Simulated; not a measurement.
# LuZnFeO₄: which moments are parallel?

LuZnFeO₄, trigonal, space group R3m (No. 160). Collinear spins, LDA+U. Arrows show the moments; their direction in space is only a way to draw them. Other atoms are drawn small. Thin lines mark a cell that repeats in the calculation.

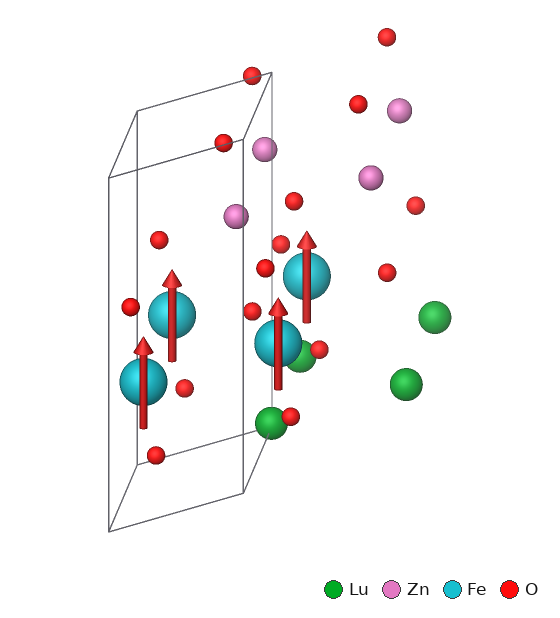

The Fe atoms carry 3.87 μB each, as the program attributes them to the atoms. Weaker moments, up to 0.33 μB on O, have no arrow. The cell that ran holds one such atom, so the moments of all Fe atoms are parallel by construction. Whether this order is the lowest in energy takes runs of other orders to tell.

Measured cost: 38 s on 4 threads of Arm Neoverse V1, shared host (SCF, LDA+U, spin-polarised, LuZnFeO4, 7 atoms, k-mesh 8×8×8, cutoff 420 eV).
